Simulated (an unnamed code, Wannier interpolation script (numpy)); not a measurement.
# ZrNb: cost and accuracy of the Hall conductivities, part 2 of 2

Cheaper and tighter settings are run for ZrNb. Which results move, and what do they cost?

unnamed code; PBE, plane waves, spinors with spin–orbit coupling; Wannier interpolation.

So far. Step 7 (Interpolation on dense meshes): The model follows the run's bands within 1.5 eV of the Fermi energy to 28 meV r.m.s. and 163 meV at worst, inside the 50 and 400 meV that were set as limits. Step 7 (Interpolation on dense meshes): On the meshes from coarse to fine the spin Hall component z:xy at 300 K reads -25, -21 and -30 (hbar/e) S/cm. The last step changes it by about 30 %, so the sum is not converged.

## Step 8: The state with spin–orbit coupling, the unnamed code

Level of this step: PBE plane-wave DFT on spinors with spin-orbit coupling, PAW potentials (unnamed code).

The chain is run anew with the self-consistent mesh, the Wannier mesh and the top of the frozen window raised together, so their effects aren't told apart.

input.yaml reads:

```yaml
crystal:
  lattice:
    - [1.720188, -2.439556, 0.0]
    - [1.720188, 2.439556, 0.0]
    - [0.0, 0.0, 4.869488]
  atoms:
    - { symbol: Zr, position: [0.5, 0.5, 0.5] }
    - { symbol: Nb, position: [0.0, 0.0, 0.0] }
kpoints:
  mp_grid: { grid: [9, 9, 6] }
  band_path:
    path:
      - [0.0, 0.0, 0.0]
      - [-0.5, 0.5, 0.0]
      - [-0.3742997492, 0.6257002508, 0.0]
      - [0.3742997492, 0.3742997492, 0.0]
      - [0.0, 0.0, 0.0]
      - [0.0, 0.0, 0.5]
    npoints: 15
scf:
  occupations: { method: fermi_dirac, width: 0.05 }
  n_extra_bands: 29
  max_iter: 120
hamiltonian:
  xc: pbe
magnetization:
  noncollinear: true
  spin_orbit: true
output:
  write_bands: true
  eigenvalues: true
checkpoint:
  write: ck
```

Run with:

```bash
dft run input.yaml --threads 4 --pin off --max-ram 9216MiB --backend cpu --events-out ev --progress --plain --runs-dir out
```

Numbers of over 12 decimals in the logs are rounded to 6 here.

The program printed:

```text
[...]
Crystal: 2 atoms, lattice volume = 40.870 Å³
Basis set: ecut = 420 eV, 773 PW (Γ)
Bands: 54, of which v1, the nominal top of the filled ones, is band 25 counted from 1 (24 counted from 0)
Symmetry: 8 space group operations + 8 with time reversal
[...]
k-points: 100 of 486
Projection manifold: j_resolved (fully-relativistic pseudo-atomic orbitals)
[...]
k-point 0: bands = [... 21 lower, 14.4831, 16.3272, 16.3272, 16.3799, 16.3799, 16.5056, 16.5056, 17.6181, ... 25 higher]
  k-point 1: bands = [... 21 lower, 14.5768, 16.3003, 16.3003, 16.3442, 16.3442, 16.5951, 16.5951, 17.0270, ... 25 higher]
  k-point 2: bands = [... 21 lower, 14.8294, 15.8692, 15.8692, 15.9578, 15.9578, 16.3581, 16.3581, 17.2608, ... 25 higher]
  k-point 99: bands = [... 21 lower, 14.1251, 14.3057, 14.3057, 16.3987, 16.3987, 17.0556, 17.0556, 17.2188, ... 25 higher]
[key lines of the parts left out:]
SCF converged after 9 iterations
Magnetization: |M| = 0.0000 μB,  M = (+0.0000, +0.0000, +0.0000) μB
Free energy (F): -8737.758709 eV
Fermi energy:    15.647488 eV
```

It took 9.4 s on 4 threads of Intel Xeon Platinum 8488C (Sapphire Rapids), shared host; peak memory 0.79 GiB.

This step gave:

```yaml
fermi_energy: 15.65 eV
```

The run, held to time reversal, converged; its Fermi energy lies at 15.65 eV on this program's zero.

Against the run before, the free energy moves by -17 meV an atom.

## Step 9: Overlaps and projections

The Wannier step is made anew for this run.

Trial orbitals: Zr 5s, Zr 5p, Zr 4d, Nb 5s, Nb 5p and Nb 4d (36 spinor functions). The windows are counted from the Fermi energy of the run before: outer to 33.3 eV above it, frozen to 4.0 eV.

input.yaml, the sections that differ from step 8:

```yaml
kpoints:
  mp_grid: { grid: [9, 9, 6] }
checkpoint:
  read: ck
output:
  wannier:
    kmesh: [6, 6, 4]
    projections:
      - { species: Zr, l: s, shell: 5 }
      - { species: Zr, l: p, shell: 5 }
      - { species: Zr, l: d, shell: 4 }
      - { species: Nb, l: s, shell: 5 }
      - { species: Nb, l: p, shell: 5 }
      - { species: Nb, l: d, shell: 4 }
    seedname: w
    disentanglement: { window: [9.89, 48.93], frozen_window: [9.89, 19.65] }
# crystal, scf, hamiltonian, magnetization: as in step 8
```

The program printed:

```text
[...]
Crystal: 2 atoms, lattice volume = 40.870 Å³
Basis set: ecut = 420 eV, 773 PW (Γ)
Bands: 54, of which v1, the nominal top of the filled ones, is band 25 counted from 1 (24 counted from 0)
Symmetry: 8 space group operations + 8 with time reversal
[...]
k-points: 100 of 486
Projection manifold: j_resolved (fully-relativistic pseudo-atomic orbitals)
[...]
k-point 0: bands = [... 21 lower, 14.4831, 16.3272, 16.3272, 16.3799, 16.3799, 16.5056, 16.5056, 17.6180, ... 25 higher]
  k-point 1: bands = [... 21 lower, 14.5768, 16.3003, 16.3003, 16.3442, 16.3442, 16.5951, 16.5951, 17.0270, ... 25 higher]
  k-point 2: bands = [... 21 lower, 14.8294, 15.8692, 15.8692, 15.9578, 15.9578, 16.3581, 16.3581, 17.2608, ... 25 higher]
  k-point 99: bands = [... 21 lower, 14.1251, 14.3057, 14.3057, 16.3987, 16.3987, 17.0555, 17.0555, 17.2188, ... 25 higher]
[key lines of the parts left out:]
SCF converged after 3 iterations
Magnetization: |M| = 0.0000 μB,  M = (+0.0000, +0.0000, +0.0000) μB
Free energy (F): -8737.758709 eV
Fermi energy:    15.647484 eV
```

It took 36 s on 4 threads; peak memory 1.4 GiB.

The run wrote the overlaps, projections and energies for the next step.

## Step 10: Berry-phase sums

The script again builds its own model from the overlaps and sums it.

berry.in reads:

```
seed = w
model = projections
fermi_energy = 15.64749
temperature = 300
threads = 4
electrons = 9
meshes = 18 18 12  42 42 28  60 60 40
reduce_mesh = true
outer_window = 9.89 48.30
frozen_window = 9.89 19.65
subspace_iterations = 15
spread_steps = 150
start = atomic
l_leaves_out = 2 5  # p shells of the metals
broadening = 0.2
bands_file = bands.tsv
path = 0 0 0  -0.5 0.5 0  -0.37429975 0.62570025 0  0.37429975 0.37429975 0  0 0 0  0 0 0.5
check_window = 1.5
```

Run with:

```bash
python berry.py berry.in
```

The program printed:

```text
Wannier interpolation of Berry-phase quantities

 bands 88, functions 36, k-points 144 (6 6 4), neighbours 8
 states in the outer window: 60 to 70; frozen: 12 to 22
 subspace: Omega_I = 41.7102 A^2 after 15 iterations; least singular value of the projections 4.25e-02; spread descent 49 steps; share on the trial orbitals 0.9878
 total spread 68.3841 A^2
   n      centre (A)                     spread (A^2)
   1    1.7202    0.0000    2.4347     2.1100
   2    1.7202    0.0000    2.4347     2.1100
   3    1.7202    0.0000    2.4347     2.9865
   4    1.7202    0.0000    2.4347     2.9865
   5    1.7202    0.0000    2.4347     2.9167
   6    1.7202    0.0000    2.4347     2.9167
[...]
sums are averaged over 16 operations of the point group (8 with time reversal)
 Fermi level of the model for 9 electrons at 300 K: 15.6412 eV (-6 meV from the typed one)

 bands on the path within 1.5 eV of the Fermi level: miss against the run's own, r.m.s. 17.7 meV, largest 97 meV (1038 levels)
 model ready after 26 s

 anomalous Hall conductivity at the Fermi level (S/cm)
   mesh            T = 0: yz          zx          xy    |  T: yz          zx          xy       seconds   points summed
   18   18   12          0.0         0.0         0.0  |         0.0         0.0         0.0       3.6      3888
   42   42   28          0.0         0.0         0.0  |         0.0         0.0         0.0       7.8      9216
   60   60   40          0.0         0.0         0.0  |         0.0         0.0         0.0      21.8     26784
 mesh 18 18 12: spin Hall z:xy x:yz y:zx      -8.6    -184.4    -133.5; orbital    3185.9    3332.6    3042.6; Nernst   0.000   0.000   0.000
 mesh 42 42 28: spin Hall z:xy x:yz y:zx     -16.7    -176.9      -2.2; orbital    3134.2    3352.8    2917.9; Nernst   0.000   0.000   0.000
 mesh 60 60 40: spin Hall z:xy x:yz y:zx     -24.6    -176.6     -23.1; orbital    3185.0    3364.0    2806.5; Nernst   0.000   0.000   0.000
 largest part removed by the averaging on the shifted mesh 18 18 12 (noise of model and mesh): ahc 0, shc 95, ohc 357

 at the Fermi level, T = 300 K: states below 8.999, density of states 3.886 /eV a cell
[...]
plasma energies xx yy zz (eV):    7.348    7.062    7.256
[...]
spin Hall conductivity ((hbar/e) S/cm); rows current, columns field
   x         0.0        0.0        0.0
             0.0        0.0     -176.6
             0.0      194.3        0.0
   y         0.0        0.0       27.8
             0.0        0.0        0.0
           -23.1        0.0        0.0
   z         0.0      -24.6        0.0
            24.1        0.0        0.0
             0.0        0.0        0.0
 orbital (atom-centred) Hall conductivity ((hbar/e) S/cm); rows current, columns field
   x         0.0        0.0        0.0
             0.0        0.0     3364.0
             0.0    -3776.3        0.0
   y         0.0        0.0    -3467.1
             0.0        0.0        0.0
          2806.5        0.0        0.0
   z         0.0     3185.0        0.0
         -5011.9        0.0        0.0
             0.0        0.0        0.0
[...]
done after 59 s
```

It took 60 s on 4 threads; peak memory 0.71 GiB; 2.8 min of CPU time.

The model follows the run's bands within 1.5 eV of the Fermi energy to 18 meV r.m.s. and 97 meV at worst, inside the 50 and 400 meV that were set as limits.

On the meshes from coarse to fine the spin Hall component z:xy at 300 K reads -9, -17 and -25 (hbar/e) S/cm. The value is small, and the last step changes it by about 8.

## Step 11: Side by side

```
                             run  spin Hall conductivity ((hbar/e) S/cm)  miss along the path near the Fermi energy, r.m.s. (eV)  core-minutes
420 eV, SCF 6×6×4, Wannier 4×4×3                                     -39                                                  0.0488           4.1
420 eV, SCF 7×7×5, Wannier 5×5×3                                     -30                                                  0.0275           6.1
420 eV, SCF 9×9×6, Wannier 6×6×4                                     -25                                                  0.0177           7.0
```

The runs together, line y:zx. Spin Hall conductivity, y:zx against shift of the Fermi energy, zero at the neutral filling; values in (hbar/e) S/cm:

```
shift of the Fermi energy (eV)  420 eV, SCF 6×6×4, Wannier 4×4×3  420 eV, SCF 7×7×5, Wannier 5×5×3  420 eV, SCF 9×9×6, Wannier 6×6×4
                          -1.4                               332                               242                               240
                          -1.2                               391                               396                               358
                          -1.0                               270                               177                               215
                          -0.8                              -175                              -9.9                             -97.5
                          -0.6                              -370                              -260                              -339
                          -0.4                              -291                              -377                              -348
                          -0.2                              -389                              -574                              -606
                           0.0                             -31.5                              11.2                             -23.1
                           0.2                               128                              18.6                              52.2
                           0.4                               -47                             -51.4                             -70.5
                           0.6                              -154                              -146                              -168
                           0.8                              -388                              -448                              -440
                           1.0                              -408                              -425                              -401
                           1.2                              -271                              -241                              -226
                           1.4                              -163                              -180                              -170
```

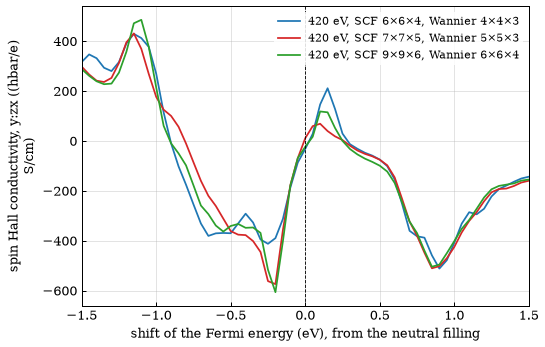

Spin Hall conductivity, y:zx, plotted against shift of the Fermi energy.

## Step 12: Summary of results

| Quantity | Value |
| --- | --- |
| spin Hall conductivity z:xy, 420 eV, SCF 6×6×4, Wannier 4×4×3 | -39 (hbar/e) S/cm, in doubt |
| spin Hall conductivity z:xy, 420 eV, SCF 7×7×5, Wannier 5×5×3 | -30 (hbar/e) S/cm, in doubt |
| spin Hall conductivity z:xy, 420 eV, SCF 9×9×6, Wannier 6×6×4 | -25 (hbar/e) S/cm, in doubt |

In words: From the first to the last of the runs compared the spin Hall conductivity goes from -39 to -25 (hbar/e) S/cm, at 1.7 times the cost; the last two runs differ by about 5, less than the last mesh step of their own sums (9.1), so at the Fermi energy no effect of these settings is shown. In doubt for 420 eV, SCF 6×6×4, Wannier 4×4×3: the spin Hall value (on the coarsest mesh the averaging over the point group removed a part that isn't small against it). In doubt for 420 eV, SCF 7×7×5, Wannier 5×5×3: the spin Hall value (not converged in the mesh; on the coarsest mesh the averaging over the point group removed a part that isn't small against it). In doubt for 420 eV, SCF 9×9×6, Wannier 6×6×4: the spin Hall value (not converged in the mesh; on the coarsest mesh the averaging over the point group removed a part that isn't small against it). Some of the Wannier steps also ran the program's own minimisation, which adds to their cost and isn't used in the sums. Only the intrinsic part is computed; wherever there are carriers, scattering adds side-jump and skew parts of either sign. The cell comes from a database of computed structures and need not be a phase that has been made.

[Logs and program files are shortened in this print: banners, set-up blocks, solver, clock and traceback lines can be left out without a mark of their own.]

[Logs are printed without paths, hosts, clocks, repeated set-up lines and the standing remarks that a program may print on its own settings, such as how far it seeks lower states.]

[Hosts, paths, dates, database ids (printed as entryN), source tags and the programs' standing remarks are cut or masked in the printed files.]

[Where a cell is said to come from a database of computed structures, the database is the Materials Project.]

[Lattice constants of own cells that a recipe calls measured were typed without a cited source.]
